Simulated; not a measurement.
## Monolayer H-MoSe2, strain -1 %: surface electronic structure

Wanted: the bands by layer, the work function or ionisation potential, and valence spectra of monolayer H-MoSe2, strain -1 %.

Method: DFT, PBEsol, plane-wave PAW, scalar-relativistic; PAW set soft_1.

### Step 1. Set-up

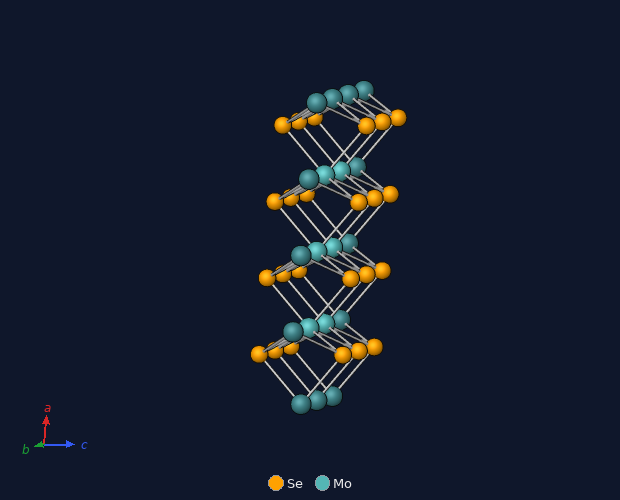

The starting structure, seen from the side, with the c axis across the page (selenium orange, molybdenum teal). 3×2×1 cells are drawn. Some periodic images of atoms are drawn too.

The cell holds 3 atoms: 2 Se and 1 Mo. Its edges and angles: a = 3.259 Å, b = 3.259 Å, c = 18.226 Å, α = 90.0°, β = 90.0°, γ = 120.0°. It derives from MoSe2. How the cell was made: sheets cut from a layered crystal; 1 sheet; biaxial strain (%): -1. Regions: L1, 1 atom (1 Se); L2, 1 atom (1 Mo); L3, 1 atom (1 Se). Vacuum lies along c.

### Step 2. Relaxation

The cut or typed positions aren't at rest, and spectra shift with geometry, so the relaxation comes first. A dispersion term is on.

input.yaml

```yaml
crystal:
  lattice:
    - [3.2590818741, 0.0, 0.0]
    - [-1.6295409365, 2.8224476953, 0.0]
    - [0.0, 0.0, 18.2255359994]
  atoms:
    - { symbol: Se, position: [0.0, 0.0, 0.588489469] }
    - { symbol: Mo, position: [0.333333333, 0.666666667, 0.499822666] }
    - { symbol: Se, position: [0.0, 0.0, 0.411510531] }
kpoints:
  mp_grid: { grid: [6, 6, 1] }
scf:
  occupations: { method: fermi_dirac, width: 0.02 }
  n_extra_bands: 8
hamiltonian:
  xc: pbesol
  pseudopotentials: { kind: paw, paw: { folder: soft_1 }, xc_functional: pbe }
  dispersion: d3bj
output:
  forces: true
  write_potential: true
  volumetric_format: []
relax:
  f_tol: 0.03
  max_steps: 45
```

On the command line:

```sh
$ dft run input.yaml --threads 4 --pin off --max-ram 11264MiB --backend cpu --events-out ev --progress --plain --runs-dir out
```

Numbers of over 12 decimals in the logs are rounded to 6 here.

The program printed:

```text
scf.n_extra_bands = 8 over 23 filled bands (N_el = 46.0): the run solves 31 bands
Engine: dft, aarch64-unknown-linux-gnu
Pseudopotentials: kind: paw
Pseudopotential: Se, paw, valence charge 16, recommended cutoff 420 eV (normal), soft_1/Se.paw
Pseudopotential: Mo, paw, valence charge 14, recommended cutoff 420 eV (normal), soft_1/Mo.paw
Functional definition: PBEsol
  exchange = pbesol_x
  correlation = pbesol_c
Crystal: 3 atoms, lattice volume = 167.649 Å³
Basis set: ecut = 420 eV, 3349 PW (Γ), exchange–correlation on 48×48×250 points (8 copies of the dense FFT grid, shifted against one another)
Bands: 31, of which v1, the nominal top of the filled ones, is band 23 counted from 1 (22 counted from 0)
Symmetry: 6 space group operations
Space group: P3m1 (ITA 156), of the structure as read, at distance tolerance 5.5e-5 Å
k-points: 7 of 36 (time reversal used)
Non-local potential: Se, projectors of the file, l = 0: 2, l = 1: 2, l = 2: 3, l = 3: 1
Non-local potential: Mo, projectors of the file, l = 0: 3, l = 1: 2, l = 2: 2, l = 3: 1
PAW form: soft (Blöchl's): semilocal exchange-correlation on the pseudo side does not see the compensation charge
PAW frozen core: Se, regenerated for the run's functional, and the local potential with it (the file was generated under x = pbe(κ = 0.804, μ = 0.219515), c = pbe(β = 0.066725))
PAW frozen core: Mo, regenerated for the run's functional, and the local potential with it (the file was generated under x = pbe(κ = 0.804, μ = 0.219515), c = pbe(β = 0.066725))
PAW one-centre angular grid: Se, 590 points (default); XC on 64 Gauss nodes
PAW one-centre angular grid: Mo, 590 points (default); XC on 64 Gauss nodes
Initial density: superposition of atomic densities (neutral atoms: chi_scale 0, normalization atom)
Initial wavefunctions: pseudopotential atomic-orbital guess
Functional: x = pbesol(κ = 0.804, μ = 0.123457), c = pbesol(β = 0.046)
SCF iter   1: F=—  HF=-15749.854827 eV  |F-HF|=—  |Δ(HF+E_count)|=         —  Δρ=4.09e-2  dr2=3.80e0  ethr=3.10e-3  ⟨swp⟩=9.9  Hψ=1101  notcnv=0
preconditioner: auto → none  [insulator: Δε(μ)=1.661 eV  Ē_g=10.848 eV  σ=0.020 eV  W_gap=1.00  n_scr=12 (ndim 8)  ℏωp=12.2 eV  f_vac=0.630  D(μ)=0.00/eV (n_scr^D=0)  ε∞_Penn≈2.3]
SCF iter   2: F=—  HF=-15750.257770 eV  |F-HF|=—  |Δ(HF+E_count)|=   4.03e-1  Δρ=4.72e-2  dr2=1.10e1  ethr=3.10e-3  ⟨swp⟩=4.0  Hψ=549  notcnv=0  defer=25  recentre
SCF iter   3: F=—  HF=-15749.131923 eV  |F-HF|=—  |Δ(HF+E_count)|=    1.13e0  Δρ=2.35e-2  dr2=1.49e0  ethr=3.10e-3  ⟨swp⟩=3.3  Hψ=423  notcnv=0  defer=24
SCF iter   4: F=—  HF=-15748.866300 eV  |F-HF|=—  |Δ(HF+E_count)|=   2.66e-1  Δρ=6.18e-3  dr2=3.22e-2  ethr=3.10e-3  ⟨swp⟩=2.0  Hψ=325  notcnv=0  defer=25
SCF iter   5: F=—  HF=-15748.867002 eV  |F-HF|=—  |Δ(HF+E_count)|=   7.01e-4  Δρ=2.90e-3  dr2=5.30e-2  ethr=7.01e-5  ⟨swp⟩=3.9  Hψ=452  notcnv=0  defer=25
SCF iter   6: F=—  HF=-15748.861739 eV  |F-HF|=—  |Δ(HF+E_count)|=   5.26e-3  Δρ=1.95e-3  dr2=1.12e-2  ethr=7.01e-5  ⟨swp⟩=2.7  Hψ=251  notcnv=0  defer=25
SCF iter   7: F=—  HF=-15748.859672 eV  |F-HF|=—  |Δ(HF+E_count)|=   2.07e-3  Δρ=3.01e-4  dr2=1.09e-4  ethr=2.44e-5  ⟨swp⟩=2.0  Hψ=291  notcnv=0  defer=25
SCF iter   8: F=-15748.859688 eV  HF=-15748.859694 eV  |F-HF|=5.27e-6  |Δ(HF+E_count)|=   2.12e-5  Δρ=6.49e-5  dr2=7.45e-6  ethr=4.89e-8  ⟨swp⟩=11.3  Hψ=1787  notcnv=0
SCF 1 converged in 8 iterations: F = -15748.859688 eV  dr2 = 7.45e-6
  greatest PAW one-centre occupation: 1.000 electrons in one spin orbital (limit 2), on the Se atom at site 2 (counted from 0), in its partial waves of l = 2
relax step   1: F+E_penalty+E_count = -15748.85968835 eV  Δ(F+E_penalty+E_count) = +0.000e0 eV  max|allowed force component| = 9.683e-1 eV/Å  Δτ_max = 0.0000 Å  (8 SCF iters, dr2 threshold 2.25e-5 eV, accepted)
Initial density: handed on by an earlier stage of this run
Initial wavefunctions: those handed on with the density
iter 1 solved again at ethr=1.46e-4 eV; its pass at ethr=3.10e-3 eV (dr2=6.74e-2 eV) is discarded
SCF iter   1: F=—  HF=-15748.880660 eV  |F-HF|=—  |Δ(HF+E_count)|=         —  Δρ=4.92e-3  dr2=6.20e-2  ethr=1.46e-4  ⟨swp⟩=1.9  Hψ=844  notcnv=0  defer=25
preconditioner: auto → none  [insulator: Δε(μ)=1.447 eV  Ē_g=9.943 eV  σ=0.020 eV  W_gap=1.00  n_scr=12 (ndim 8)  ℏωp=12.2 eV  f_vac=0.627  D(μ)=0.00/eV (n_scr^D=0)  ε∞_Penn≈2.5]
SCF iter   2: F=—  HF=-15748.914081 eV  |F-HF|=—  |Δ(HF+E_count)|=   3.34e-2  Δρ=8.08e-3  dr2=3.77e-1  ethr=1.35e-4  ⟨swp⟩=3.0  Hψ=337  notcnv=0  defer=25  recentre
SCF iter   3: F=—  HF=-15748.872759 eV  |F-HF|=—  |Δ(HF+E_count)|=   4.13e-2  Δρ=2.83e-3  dr2=1.95e-2  ethr=1.35e-4  ⟨swp⟩=3.0  Hψ=372  notcnv=0  defer=25
SCF iter   4: F=—  HF=-15748.869860 eV  |F-HF|=—  |Δ(HF+E_count)|=   2.90e-3  Δρ=6.48e-4  dr2=5.32e-4  ethr=4.24e-5  ⟨swp⟩=2.0  Hψ=265  notcnv=0  defer=25
SCF iter   5: F=—  HF=-15748.870108 eV  |F-HF|=—  |Δ(HF+E_count)|=   2.48e-4  Δρ=4.76e-4  dr2=2.46e-3  ethr=1.16e-6  ⟨swp⟩=3.1  Hψ=323  notcnv=0  defer=25
SCF iter   6: F=—  HF=-15748.869898 eV  |F-HF|=—  |Δ(HF+E_count)|=   2.09e-4  Δρ=1.69e-4  dr2=4.10e-5  ethr=1.16e-6  ⟨swp⟩=2.0  Hψ=263  notcnv=0  defer=25
SCF iter   7: F=-15748.869902 eV  HF=-15748.869902 eV  |F-HF|=5.96e-8  |Δ(HF+E_count)|=   3.38e-6  Δρ=3.95e-5  dr2=8.10e-7  ethr=8.92e-8  ⟨swp⟩=12.4  Hψ=1859  notcnv=0
SCF 2 converged in 7 iterations: F = -15748.869902 eV  dr2 = 8.10e-7
  greatest PAW one-centre occupation: 1.000 electrons in one spin orbital (limit 2), on the Se atom at site 0 (counted from 0), in its partial waves of l = 2
relax step   2: F+E_penalty+E_count = -15748.86990174 eV  Δ(F+E_penalty+E_count) = -1.021e-2 eV  max|allowed force component| = 7.595e-1 eV/Å  Δτ_max = 0.0970 Å  (7 SCF iters, dr2 threshold 5.86e-5 eV, accepted)
SCF iter   1: F=—  HF=-15748.907445 eV  |F-HF|=—  |Δ(HF+E_count)|=         —  Δρ=2.42e-3  dr2=1.50e-2  ethr=3.44e-4  ⟨swp⟩=4.4  Hψ=529  notcnv=0  defer=25
preconditioner: auto → none  [insulator: Δε(μ)=1.582 eV  Ē_g=10.082 eV  σ=0.020 eV  W_gap=1.00  n_scr=12 (ndim 8)  ℏωp=12.2 eV  f_vac=0.634  D(μ)=0.00/eV (n_scr^D=0)  ε∞_Penn≈2.5]
SCF iter   2: F=—  HF=-15748.913718 eV  |F-HF|=—  |Δ(HF+E_count)|=   6.27e-3  Δρ=3.64e-3  dr2=7.38e-2  ethr=3.25e-5  ⟨swp⟩=3.0  Hψ=413  notcnv=0  defer=25
SCF iter   3: F=—  HF=-15748.904890 eV  |F-HF|=—  |Δ(HF+E_count)|=   8.83e-3  Δρ=9.69e-4  dr2=4.39e-3  ethr=3.25e-5  ⟨swp⟩=3.0  Hψ=299  notcnv=0  defer=25
SCF iter   4: F=—  HF=-15748.904387 eV  |F-HF|=—  |Δ(HF+E_count)|=   5.03e-4  Δρ=2.90e-4  dr2=1.61e-4  ethr=9.53e-6  ⟨swp⟩=2.0  Hψ=254  notcnv=0  defer=25
SCF iter   5: F=—  HF=-15748.904482 eV  |F-HF|=—  |Δ(HF+E_count)|=   9.50e-5  Δρ=2.50e-4  dr2=1.02e-3  ethr=3.50e-7  ⟨swp⟩=2.9  Hψ=297  notcnv=0  defer=25
SCF iter   6: F=—  HF=-15748.904377 eV  |F-HF|=—  |Δ(HF+E_count)|=   1.05e-4  Δρ=7.96e-5  dr2=7.15e-6  ethr=3.50e-7  ⟨swp⟩=2.0  Hψ=247  notcnv=0  defer=25
SCF iter   7: F=-15748.904377 eV  HF=-15748.904377 eV  |F-HF|=1.84e-9  |Δ(HF+E_count)|=   2.51e-7  Δρ=1.55e-5  dr2=1.21e-7  ethr=1.55e-8  ⟨swp⟩=12.0  Hψ=1808  notcnv=0
SCF 3 converged in 7 iterations: F = -15748.904377 eV  dr2 = 1.21e-7
relax step   3: F+E_penalty+E_count = -15748.90437739 eV  Δ(F+E_penalty+E_count) = -3.448e-2 eV  max|allowed force component| = 5.012e-2 eV/Å  Δτ_max = 0.0489 Å  (7 SCF iters, dr2 threshold 3.61e-5 eV, accepted)
SCF iter   1: F=—  HF=-15748.904606 eV  |F-HF|=—  |Δ(HF+E_count)|=         —  Δρ=1.33e-4  dr2=4.36e-5  ethr=9.24e-7  ⟨swp⟩=2.3  Hψ=414  notcnv=0  defer=25
preconditioner: auto → none  [insulator: Δε(μ)=1.607 eV  Ē_g=10.084 eV  σ=0.020 eV  W_gap=1.00  n_scr=12 (ndim 8)  ℏωp=12.2 eV  f_vac=0.633  D(μ)=0.00/eV (n_scr^D=0)  ε∞_Penn≈2.5]
SCF iter   2: F=—  HF=-15748.904520 eV  |F-HF|=—  |Δ(HF+E_count)|=   8.57e-5  Δρ=1.97e-4  dr2=2.21e-4  ethr=9.47e-8  ⟨swp⟩=2.1  Hψ=353  notcnv=0  defer=25
SCF iter   3: F=—  HF=-15748.904494 eV  |F-HF|=—  |Δ(HF+E_count)|=   2.60e-5  Δρ=5.29e-5  dr2=1.41e-5  ethr=9.47e-8  ⟨swp⟩=2.0  Hψ=242  notcnv=0  defer=25
SCF iter   4: F=—  HF=-15748.904493 eV  |F-HF|=—  |Δ(HF+E_count)|=   1.37e-6  Δρ=1.97e-5  dr2=3.18e-6  ethr=3.06e-8  ⟨swp⟩=2.0  Hψ=221  notcnv=0  defer=25
SCF iter   5: F=—  HF=-15748.904492 eV  |F-HF|=—  |Δ(HF+E_count)|=   2.17e-7  Δρ=1.26e-5  dr2=1.33e-6  ethr=6.92e-9  ⟨swp⟩=2.0  Hψ=234  notcnv=0  defer=25
SCF iter   6: F=—  HF=-15748.904492 eV  |F-HF|=—  |Δ(HF+E_count)|=   1.05e-7  Δρ=6.76e-6  dr2=2.16e-7  ethr=2.89e-9  ⟨swp⟩=1.7  Hψ=210  notcnv=0  defer=25
SCF iter   7: F=-15748.904492 eV  HF=-15748.904492 eV  |F-HF|=1.56e-8  |Δ(HF+E_count)|=   1.30e-8  Δρ=1.98e-6  dr2=1.80e-8  ethr=2.17e-10  ⟨swp⟩=10.0  Hψ=1286  notcnv=0
SCF 4 converged in 7 iterations: F = -15748.904492 eV  dr2 = 1.80e-8
relax step   4: F+E_penalty+E_count = -15748.90449222 eV  Δ(F+E_penalty+E_count) = -1.148e-4 eV  max|allowed force component| = 1.715e-3 eV/Å  Δτ_max = 0.0027 Å  (7 SCF iters, accepted)
NSCF: frozen V_eff on 7 k-points
the band table was solved once a step of the walk had ended and its energy, with any forces and stress, was formed, with the checks that follow a solve (1413 applications of the Hamiltonian). They found nothing against the state; the energy, forces and stress were not computed again (output.eigenvalues in the input reference)
SCF converged after 7 iterations
Free energy (F): -15748.904492 eV
Harris-Foulkes:  -15748.904492 eV  (|F-HF|=1.56e-8)
Internal energy: -15748.904492 eV  (E = F + TS)
E sigma→0 (E₀):  -15748.904492 eV
Fermi energy:    1.564607 eV
--- Per-component energies (eV) ---
  E_band       = -1332.803564
  E_kinetic    = 645.683752
  E_local      = -38622.786097  (includes V_loc(G=0)·N_el)
  E_nonlocal   = -554.841732
  E_hartree    = 19069.715731
  E_xc         = -345.220809
  E_vxc        = -400.985932  (∫ρ·V_xc dr)
  E_paw        = -7326.982268  (= ΣΔE_a)
  E_vpaw       = -539.301218  (= ΣTr[D̂ρ^β])
  E_aug_tail   = -0.000706  (compensation charges beyond the density's cutoff)
  E_ewald      = 11384.162525
  E_disp       = -0.861090  (pairwise vdW)
  E_core_change = 2.226204  (= ΣΔE_core)
  E_smearing   = -0.000000  (= −TS)
  E_closure    = 0.000000  (closes the sum)
  Σ components = -15748.904492   (vs F -15748.904492, Δ=0.00e0)
--- Forces (eV/Å), atoms counted from 1 ---
  atom   1  Se     0.00000000     0.00000000    -0.00110313
  atom   2  Mo    -0.00000000     0.00000000     0.00172850
  atom   3  Se     0.00000000    -0.00000000    -0.00058628
  max |Σ_I F_I| component: 3.91e-5 eV/Å
--- Band table (eV; the first three rows and the last of 7) ---
  k-point 0: bands = [... 19 lower, -1.1924, -0.3428, -0.3428, 0.3974, 3.7860, 3.7860, 4.0482, 4.0482, ... 4 higher]
  k-point 1: bands = [... 19 lower, -0.9899, -0.8979, -0.2552, 0.2355, 2.8963, 3.1988, 3.5268, 4.2735, ... 4 higher]
  k-point 2: bands = [... 19 lower, -1.7119, -0.9572, -0.3046, -0.1786, 2.7492, 2.8941, 3.8781, 4.8256, ... 4 higher]
  k-point 6: bands = [... 19 lower, -2.6697, -2.2866, -1.4169, 0.7683, 2.3740, 3.3388, 4.0154, 5.4010, ... 4 higher]
--- Relaxed structure (4 steps of the walk, 4 accepted, 0 SCFs on fresh bases) ---
  F+E_penalty+E_count = -15748.90449222 eV   max|allowed force component| = 1.715e-3 eV/Å
  atoms:
    - { symbol: Se, position: [-2.43523355776721e-17, -1.2655098580915785e-17, 0.591162] }
    - { symbol: Mo, position: [0.333333, 0.666667, 0.499939] }
    - { symbol: Se, position: [-2.500477618128005e-17, -1.2002657977087625e-17, 0.408722] }
```

Wall time 3.5 s (4 threads of Arm Neoverse V1, shared host); peak memory 0.46 GiB.

The steps of the relaxation:

| step | energy less that of the first step (eV) | largest force component (eV/Å) |
| --- | --- | --- |
| 1 | 0.0000 | 0.9683 |
| 2 | -0.0102 | 0.7595 |
| 3 | -0.0447 | 0.0501 |
| 4 | -0.0448 | 0.0017 |

Forces are held to the 6 operations that the run works with; a distortion that breaks them can't arise in this run.

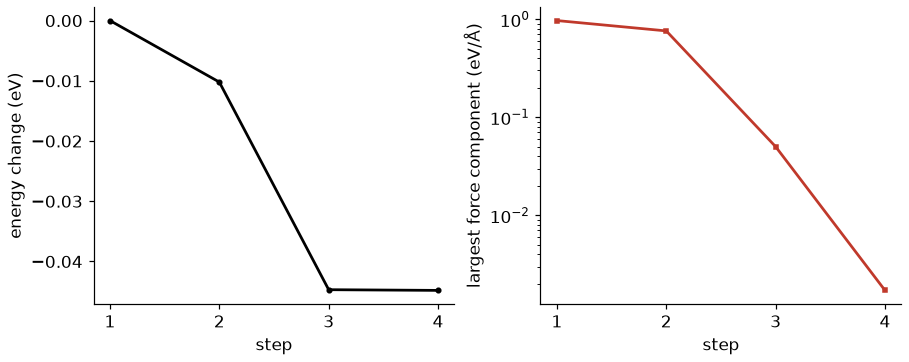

Energy and largest force along the relaxation.

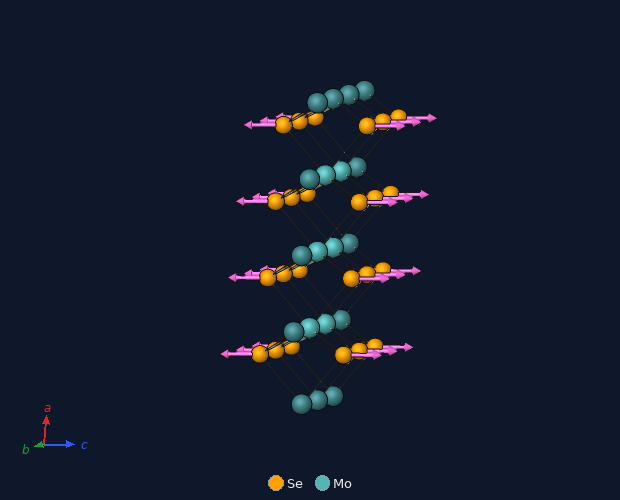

Displacements in the relaxation, exaggerated; the longest in the cell stands for 0.05 Å. 3×2×1 cells are drawn. Some periodic images of atoms are drawn too.

The atoms that moved most (Å):

| atom | dx | dy | dz | length |
| --- | --- | --- | --- | --- |
| Se3 | 0.000 | 0.000 | -0.051 | 0.051 |
| Se1 | 0.000 | 0.000 | 0.049 | 0.049 |

The relaxed structure:

```xyz
3
Lattice="3.2591 0.0000 0.0000 -1.6295 2.8224 0.0000 0.0000 0.0000 18.2255" Properties=species:S:1:pos:R:3
Se    0.0000    0.0000   10.7742
Mo    0.0000    1.8816    9.1117
Se    0.0000    0.0000    7.4492
```

A gap read on the k-mesh alone can miss the band edges.

This step gave:

* free energy: -15748.9045 eV
* Fermi energy: 1.565 eV
* symmetry operations: 6
* gap on the k-mesh: 1.606 eV
* ionisation potential, upper face: 5.347 eV
* upper vacuum level less the lowest empty level (Kohn–Sham affinity): 3.741 eV
* ionisation potential, lower face: 5.347 eV

The relaxation ends 15 meV an atom lower, with a largest force component of 0.0017 eV/Å.

### Step 3. Layer-resolved bands, DOS and potential

The main run: bands along the zone's path, the projected DOS and the planar potential.

input.yaml

```yaml
crystal:
  lattice:
    - [3.2590818737, -3.0e-10, 0.0]
    - [-1.6295409366, 2.8224476958, 0.0]
    - [0.0, 0.0, 18.2255359994]
  atoms:
    - { symbol: Se, position: [0.0, 0.0, 0.5911616637] }
    - { symbol: Mo, position: [0.3333333333, 0.6666666667, 0.499938716] }
    - { symbol: Se, position: [0.0, 0.0, 0.4087222863] }
kpoints:
  mp_grid: { grid: [12, 12, 1] }
scf:
  occupations: { method: fermi_dirac, width: 0.02 }
  n_extra_bands: 8
hamiltonian:
  xc: pbesol
  pseudopotentials: { kind: paw, paw: { folder: soft_1 }, xc_functional: pbe }
output:
  forces: true
  write_potential: true
  volumetric_format: []
  dos:
    projected: true
    de: 0.05
    e_range: [-30, 12]
    method: { smearing: { sigma: 0.12, scheme: gaussian } }
  eigenstates:
    kpoints:
      - [0.33333333, 0.33333333, 0.0]
      - [0.31666667, 0.31666667, 0.0]
      - [0.3, 0.3, 0.0]
      - [0.28333333, 0.28333333, 0.0]
      - [0.26666667, 0.26666667, 0.0]
      - [0.25, 0.25, 0.0]
      # [... 40 more points ...]
      - [0.36666667, 0.26666667, 0.0]
      - [0.35, 0.3, 0.0]
    e_range: [-8.0, 6.0]
    unfold:
      supercell_matrix: [[1, 0, 0], [0, 1, 0], [0, 0, 1]]
      layers:
        axis: 3
        edges: [0.18925, 0.431527, 0.467021, 0.532863, 0.568447, 0.810634]
```

The program printed:

```text
Warning: the atoms were moved onto the symmetric positions of the space group found under crystal.symmetry.tolerance 1.0e-5 (fractional; no operation is sought that the atoms, as they stand in a round, miss by more than twice it, and no atom is moved by as much as it), and the run uses the moved positions. Before a round's move an operation carried an atom to 7.92e-5 Å from where it should land, the largest such dist [...]
[...]
Crystal: 3 atoms, lattice volume = 167.649 Å³
Basis set: ecut = 420 eV, 3349 PW (Γ), exchange–correlation on 48×48×250 points (8 copies of the dense FFT grid, shifted against one another)
Bands: 31, of which v1, the nominal top of the filled ones, is band 23 counted from 1 (22 counted from 0)
Symmetry: 12 space group operations
[...]
k-points: 19 of 144 (time reversal used)
[...]
SCF iter   1: F=—  HF=-15749.094380 eV  |F-HF|=—  |Δ(HF+E_count)|=         —  Δρ=4.18e-2  dr2=4.11e0  ethr=3.10e-3  ⟨swp⟩=9.6  Hψ=3017  notcnv=0
[...]
SCF iter   9: F=-15748.044691 eV  HF=-15748.044691 eV  |F-HF|=2.08e-8  |Δ(HF+E_count)|=   9.29e-8  Δρ=5.98e-6  dr2=3.30e-8  ethr=2.17e-10  ⟨swp⟩=18.1  Hψ=5038  notcnv=0
SCF 1 converged in 9 iterations: F = -15748.044691 eV  dr2 = 3.30e-8
[...]
NSCF: frozen V_eff on 48 k-points
SCF converged after 9 iterations
Free energy (F): -15748.044691 eV
[...]
Internal energy: -15748.044691 eV  (E = F + TS)
E sigma→0 (E₀):  -15748.044691 eV
Fermi energy:    1.563467 eV
[...]
--- Forces (eV/Å), atoms counted from 1 ---
  atom   1  Se    -0.00000000     0.00000000     0.06060189
  atom   2  Mo     0.00000000    -0.00000000     0.00000000
  atom   3  Se    -0.00000000     0.00000000    -0.06060189
  max |Σ_I F_I| component: 9.25e-18 eV/Å
--- Band table (eV; the first three rows and the last of 19) ---
  k-point 0: bands = [... 19 lower, -1.1929, -0.3430, -0.3430, 0.3973, 3.7855, 3.7855, 4.0472, 4.0472, ... 4 higher]
  k-point 1: bands = [... 19 lower, -1.2774, -0.5078, -0.2125, 0.3766, 3.4906, 3.5815, 3.8910, 3.9368, ... 4 higher]
  k-point 2: bands = [... 19 lower, -0.9912, -0.8981, -0.2556, 0.2352, 2.8953, 3.1985, 3.5257, 4.2731, ... 4 higher]
  k-point 18: bands = [... 19 lower, -2.6706, -2.2869, -1.4174, 0.7666, 2.3740, 3.3383, 4.0138, 5.4008, ... 4 higher]
```

Wall time 8.4 s (4 threads); peak memory 0.53 GiB.

The column dr2 measures how far the density is from self-consistency, as an energy; F and HF (Harris–Foulkes) agree once it is small.

This step gave:

| Property | Result |
| --- | --- |
| free energy | -15748.0447 eV |
| Fermi energy | 1.563 eV |
| symmetry operations | 12 |
| gap on the k-mesh | 1.607 eV |
| zero of energy | valence-band maximum |
| share of occupied states in no projected shell | 0.0095 of the occupied states in the window |
| ionisation potential, upper face | 5.349 eV |
| upper vacuum level less the lowest empty level (Kohn–Sham affinity) | 3.742 eV |
| ionisation potential, lower face | 5.349 eV |

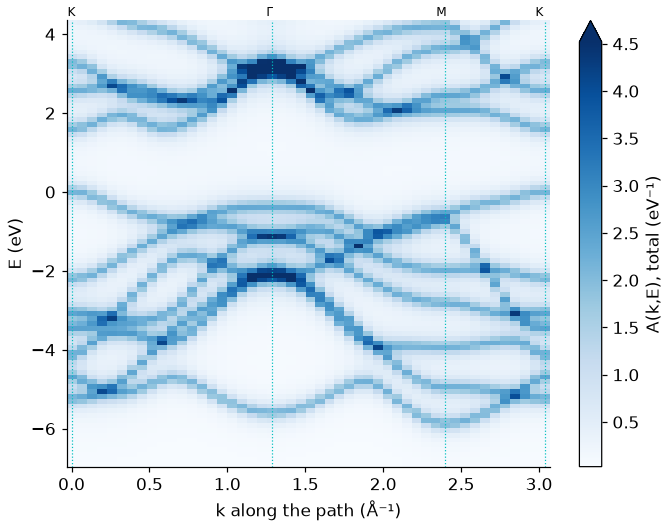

A(k,E), total over k along the path and E. Zero: valence-band maximum.

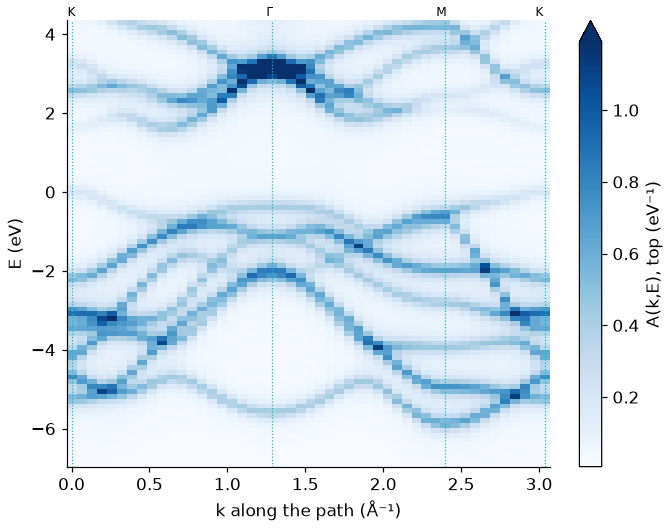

A(k,E), top over k along the path and E. Zero: valence-band maximum.

(Continued in part 2 of 2.)

[Logs are printed without paths, hosts, clocks, repeated set-up lines and the standing remarks that a program may print on its own settings, such as how far it seeks lower states.]

[Hosts, paths, dates, database ids (printed as entryN), source tags and the programs' standing remarks are cut or masked in the printed files.]

[Maps of the electrostatic potential energy from the program leave out the sawtooth potential of an applied field or a dipole correction, so their vacuum need not be flat; work functions include it.]
